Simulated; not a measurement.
# One crystal, many levels of theory: SnS2 (I-42d), part 2 of 2

Wanted: a ladder of band gaps for SnS2 (I-42d), from density functionals to G0W0.

Density functionals, hybrids and G0W0, plane waves, PAW. Known limits of the many-body steps: finite bands, screening cutoff and k mesh; no spin-orbit coupling in G0W0.

So far. Step 5 (PBE0 on the 4×4×4 mesh): Over mesh and listed points the gap is 3.651 eV, direct, at k = Γ. PBE0 against HSE06: 3.651 − 2.967 = +0.684 eV, with the same mesh, files and cutoff, and both edges at the same k points. Step 6 (G0W0@LDA, 4×4×4 mesh, 1025 empty bands, screening to …): Over all 13 irreducible mesh points the G0W0 gap is 2.954 eV, direct, at k = Γ. The LDA gap of this run on the mesh is 1.713 eV.

In doubt: masses and optical values from hybrid runs of this build are listed as unsure (steps 7, 8), which bears on the screening that GW takes from such a start.

## 7. G0W0@HSE06, 4×4×4 mesh, 476 empty bands, screening to 114 eV, PAW set soft_1 files

This step: G0W0 on HSE06, plane waves, PAW; PAW set soft_1.

File input.yaml:

```yaml
crystal:
  lattice:
    - [-2.9632485248, 2.9632485248, 4.9111193577]
    - [2.9632485248, -2.9632485248, 4.9111193577]
    - [2.9632485248, 2.9632485248, -4.9111193577]
  atoms:
    - { symbol: Sn, position: [0.75, 0.25, 0.5] }
    - { symbol: Sn, position: [0.0, 0.0, 0.0] }
    - { symbol: S, position: [0.875, 0.880262, 0.505262] }
    - { symbol: S, position: [0.119738, 0.625, 0.994738] }
    - { symbol: S, position: [0.375, 0.369738, 0.494738] }
    - { symbol: S, position: [0.630262, 0.125, 0.005262] }
kpoints:
  mp_grid: { grid: [4, 4, 4] }
hamiltonian:
  xc: hse06
  pseudopotentials: { kind: paw, paw: { folder: soft_1 } }
scf:
  occupations: { method: fixed }
gw:
  n_empty_bands: 476
  ecut_chi: 114
  qp_bands: [v2, c2]
  qp_kpoints: band_edges
  screening: { model: contour_deformation }
```

The run is started by

```console
$ dft run input.yaml --threads 2 --pin off --max-ram 73728MiB --backend cuda --events-out ev --progress --plain --runs-dir out --devices 1 --max-vram 13GiB
```

Numbers of over 12 decimals in the logs are rounded to 6 here.

Log:

```text
GPUs: using 1 of 1 available (devices: 1).
[...]
GPU FFT provider: cuFFT
GPU libraries: cuBLAS 13.8.2, cuFFT 12.4.0, cuSOLVER 12.3.4
Crystal: 6 atoms, lattice volume = 172.495 Å³
Basis set: ecut = 420 eV, 3365 PW (Γ)
Bands: 32, of which v1, the nominal top of the filled ones, is band 26 counted from 1 (25 counted from 0)
Symmetry: 8 space group operations
[...]
k-points: 13 of 64 (time reversal used)
[...]
1    27      6.7656   -10.8634    -3.5891   -14.8465  0.7949     7.1610     7.1595  root
     1    28      7.2751    -9.6751    -3.7057   -13.7756  0.7984     7.6717     7.6700  root
[...]
12    25      2.6269   -17.9686     2.3065   -15.2550  0.7628     2.2171     2.2198  root
    12    26      2.6269   -17.9686     2.3065   -15.2550  0.7628     2.2171     2.2198  root
    12    27      6.8775   -10.0076    -3.6504   -14.0692  0.8022     7.2904     7.2887  root
    12    28      6.8775   -10.0076    -3.6504   -14.0692  0.8022     7.2904     7.2887  root
[key lines of the parts left out:]
Free energy (F): -15669.185433 eV
Fermi energy:    3.079484 eV
```

Wall time 79 s (1 × NVIDIA H100 80GB HBM3 (shared by 6 runs) with 2 threads of AMD EPYC 7R13 (Zen 3), shared host); peak memory 2.2 GiB; 82 s of CPU time.

Numbers from this step:

* bands summed: 502
* RPA ε∞ on this mesh (eigenvalues): 4.058, 4.058, 4.223
* plane waves in the screening matrix: 485
* G0W0 gap over the corrected points: 3.615 eV
* k of the valence top: 0, 0, 0
* k of the conduction bottom: 0, 0, 0
* starting gap on the mesh: 2.967 eV
* Z at the valence top: 0.7731
* Z at the conduction bottom: 0.8060
* least direct G0W0 gap over the corrected points: 3.615 eV

Over all 13 irreducible mesh points the G0W0 gap is 3.615 eV, direct, at k = Γ. The HSE06 gap of this run on the mesh is 2.967 eV. The two states that bound the G0W0 gap lie that far apart at the start, so the correction of the gap is 3.615 − 2.967 = +0.648 eV. G0W0@HSE06 against G0W0@LDA with 502 bands (a further run, in the table below): 3.615 − 2.947 = +0.668 eV, with the same mesh, files and cutoffs, and both edges at the same k points.

## 8. G0W0@PBE0, 4×4×4 mesh, 476 empty bands, screening to 114 eV, PAW set soft_1 files

This step: G0W0 on PBE0, plane waves, PAW; PAW set soft_1.

input.yaml, as its differences from that of step 7:

```diff
@@ -15,3 +15,3 @@
 hamiltonian:
-  xc: hse06
+  xc: pbe0
   pseudopotentials: { kind: paw, paw: { folder: soft_1 } }
```

Log:

```text
GPUs: using 1 of 1 available (devices: 1).
[...]
GPU FFT provider: cuFFT
GPU libraries: cuBLAS 13.8.2, cuFFT 12.4.0, cuSOLVER 12.3.4
Crystal: 6 atoms, lattice volume = 172.495 Å³
Basis set: ecut = 420 eV, 3365 PW (Γ)
Bands: 32, of which v1, the nominal top of the filled ones, is band 26 counted from 1 (25 counted from 0)
Symmetry: 8 space group operations
[...]
k-points: 13 of 64 (time reversal used)
[...]
1    27      7.1097   -10.8287    -3.5031   -14.4832  0.8096     7.2613     7.2610  root
     1    28      7.6320    -9.6179    -3.5986   -13.3618  0.8131     7.7775     7.7773  root
[...]
12    25      2.2351   -17.9746     2.1648   -15.6512  0.7802     2.0761     2.0764  root
    12    26      2.2351   -17.9746     2.1648   -15.6512  0.7802     2.0761     2.0764  root
    12    27      7.2283    -9.9719    -3.5528   -13.6883  0.8162     7.3922     7.3919  root
    12    28      7.2283    -9.9719    -3.5528   -13.6883  0.8162     7.3922     7.3919  root
[key lines of the parts left out:]
Free energy (F): -15668.473076 eV
Fermi energy:    2.710335 eV
```

Run time: 95 s. Hardware: 1 × NVIDIA H100 80GB HBM3 (shared by 6 runs) with 2 threads; peak memory 2.2 GiB; 1.9 min of CPU time.

Numbers from this step:

| Property | Result |
| --- | --- |
| bands summed | 502 |
| RPA ε∞ on this mesh (eigenvalues) | 3.769, 3.769, 3.882 |
| plane waves in the screening matrix | 485 |
| G0W0 gap over the corrected points | 3.826 eV |
| k of the valence top | 0, 0, 0 |
| k of the conduction bottom | 0, 0, 0 |
| starting gap on the mesh | 3.651 eV |
| Z at the valence top | 0.7892 |
| Z at the conduction bottom | 0.8198 |
| least direct G0W0 gap over the corrected points | 3.826 eV |

Over all 13 irreducible mesh points the G0W0 gap is 3.826 eV, direct, at k = Γ. The PBE0 gap of this run on the mesh is 3.651 eV. The two states that bound the G0W0 gap lie that far apart at the start, so the correction of the gap is 3.826 − 3.651 = +0.175 eV. G0W0@PBE0 against G0W0@HSE06 with 502 bands: 3.826 − 3.615 = +0.211 eV, with the same mesh, files and cutoffs, and both edges at the same k points.

## 9. The ladder

Each gap is the least one over the points named; times are wall times on shared hosts, not benchmarks. A G0W0 time includes the run's own self-consistent start. Runs with listed points see these and the mesh alone, so an edge that moves elsewhere is missed. Rows marked * are further runs, not shown as steps, whose inputs differ from the G0W0 step on the same start in the columns given; solver thresholds can differ too.

```
     level   mesh       files, cutoff  bands summed, screening                          points  gap (eV)  valence top  conduction bottom  least direct gap (eV)     time
       LDA  6×6×6  soft_1 PAW, 420 eV                        -                   mesh and path     1.713            Γ                  Γ                  1.713     12 s
   LDA+SOC  6×6×6  soft_1 PAW, 420 eV                        -          mesh and listed points     1.712            Γ                  Γ                  1.712      8 s
     HSE06  4×4×4  soft_1 PAW, 420 eV                        -          mesh and listed points     2.967            Γ                  Γ                  2.967     41 s
      PBE0  4×4×4  soft_1 PAW, 420 eV                        -          mesh and listed points     3.651            Γ                  Γ                  3.651     23 s
 G0W0@LDA*  4×4×4  soft_1 PAW, 420 eV               194, 57 eV  all 13 irreducible mesh points     2.899            Γ                  Γ                  2.899     20 s
 G0W0@LDA*  4×4×4  soft_1 PAW, 420 eV              502, 114 eV  all 13 irreducible mesh points     2.947            Γ                  Γ                  2.947     50 s
  G0W0@LDA  4×4×4  soft_1 PAW, 420 eV             1051, 190 eV  all 13 irreducible mesh points     2.954            Γ                  Γ                  2.954  3.4 min
G0W0@HSE06  4×4×4  soft_1 PAW, 420 eV              502, 114 eV  all 13 irreducible mesh points     3.615            Γ                  Γ                  3.615     79 s
 G0W0@PBE0  4×4×4  soft_1 PAW, 420 eV              502, 114 eV  all 13 irreducible mesh points     3.826            Γ                  Γ                  3.826     95 s
```

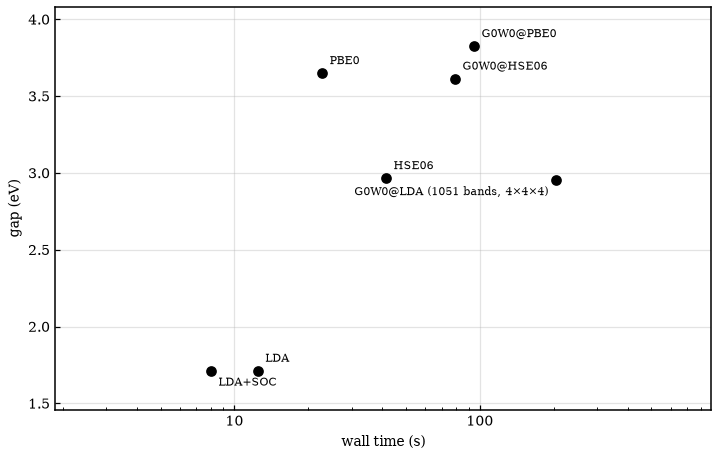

Gap against wall time for the runs shown as steps.

## 10. Summary of results

```json
{"LDA, over mesh and path": "1.713 eV", "LDA+SOC, over mesh and listed points": "1.712 eV", "HSE06, over mesh and listed points": "2.967 eV", "PBE0, over mesh and listed points": "3.651 eV", "G0W0@LDA (1051 bands, 4×4×4), over all 13 irreducible mesh points": "2.954 eV", "G0W0@HSE06, over all 13 irreducible mesh points": "3.615 eV", "G0W0@PBE0, over all 13 irreducible mesh points": "3.826 eV", "known limits": "finite bands, screening cutoff and k mesh; no spin-orbit coupling in G0W0"}
```

In words: The rows run from 1.712 eV (LDA+SOC) to 3.826 eV (G0W0@PBE0). They differ in mesh, bands and screening cutoff of G0W0 and the points over which the gap was sought as well as in level, so only pairs that share these are like for like. LDA+SOC against LDA: 1.712 − 1.713 = −0.001 eV, with the same mesh, set of files (read in its fully relativistic form for the spin-orbit run) and cutoff, and both edges at the same k points. The spin-orbit run sees mesh and listed points alone, so its gap is an upper bound: the coupling can move an edge off these points, the more so as this crystal has no centre of inversion, and the change over the zone, its sign included where it is small, is not known. PBE0 against HSE06: 3.651 − 2.967 = +0.684 eV, with the same mesh, files and cutoff, and both edges at the same k points. G0W0@HSE06 against G0W0@LDA with 502 bands: 3.615 − 2.947 = +0.668 eV, with the same mesh, files and cutoffs, and both edges at the same k points. G0W0@PBE0 against G0W0@HSE06 with 502 bands: 3.826 − 3.615 = +0.211 eV, with the same mesh, files and cutoffs, and both edges at the same k points. G0W0@LDA (1051 bands, 4×4×4) moves the gap of its own start on the mesh by 2.954 − 1.713 = +1.241 eV, between the same two levels. Both edges that LDA shows over mesh and path lie at k points where levels were corrected. Levels at other points were not corrected, so a lower G0W0 gap elsewhere in the zone is not ruled out. G0W0@HSE06 moves the gap of its own start on the mesh by 3.615 − 2.967 = +0.648 eV, between the same two levels. Both edges that HSE06 shows over mesh and listed points lie at k points where levels were corrected. Levels at other points were not corrected, so a lower G0W0 gap elsewhere in the zone is not ruled out. G0W0@PBE0 moves the gap of its own start on the mesh by 3.826 − 3.651 = +0.175 eV, between the same two levels. Both edges that PBE0 shows over mesh and listed points lie at k points where levels were corrected. Levels at other points were not corrected, so a lower G0W0 gap elsewhere in the zone is not ruled out. What spin-orbit coupling does to the G0W0 levels was not computed, so no sum with the G0W0 gap is formed. For G0W0@LDA: from 194 bands and 57 eV to 1051 bands and 190 eV the gap moves by 2.954 − 2.899 = +0.055 eV (rung by rung 2.899, 2.947, 2.954 eV); bands and screening cutoff rise together, so their parts are not told apart. A line in one over the bands through the two highest rungs gives 2.954 + (2.954 − 2.947) × 502 / (1051 − 502) = 2.960 eV, and through the pair below 2.947 + (2.947 − 2.899) × 194 / (502 − 194) = 2.977 eV. The two agree within 0.03 eV and the same two states bound the gap in each rung, so 2.960 eV is taken as an estimate of the limit on this mesh. The other G0W0 rows are shown at one basis each (502 bands), so their distance from the limit is not known here. The G0W0 runs are scalar-relativistic. No pair of G0W0 runs that differ in the mesh alone is shown (4×4×4 is a supercell whose nearest images lie 24 Å apart), so the error from the mesh is not known here. G0W0@LDA runs of this series with other atomic data on the same mesh, not shown as steps, give 2.941 eV (hard PAW, 640 eV, 510 bands, screening to 114 eV; the table's row with the same empty bands and screening cutoff has 2.947 eV); where bands and cutoffs differ too, the part of the files is not isolated.

[Paths, hosts, dates, memory and timing lines, banners, echoed tables and standing remarks are left out of the program output.]

[Logs are printed without paths, hosts, clocks, repeated set-up lines and the standing remarks that a program may print on its own settings, such as how far it seeks lower states.]

[Runs of the session that timed out or met a known fault of the program may be left out.]

[Cells called generated may have been cut or substituted from an entry of the Crystallography Open Database or the Materials Project.]

[Hosts, paths, dates, database ids (printed as entryN), source tags and the programs' standing remarks are cut or masked in the printed files.]

[Where an RPA ε∞ is given, it is that of the G0W0 mesh and is not shown converged in it. Names of k-points follow the symmetry that the program found, which can be lower than the space group named. Band edges on a path are those of the sampled points; other points can move an edge, and change direct to indirect where valleys lie close.]

[Hybrid gaps are those of their k-mesh and are not shown converged in it.]
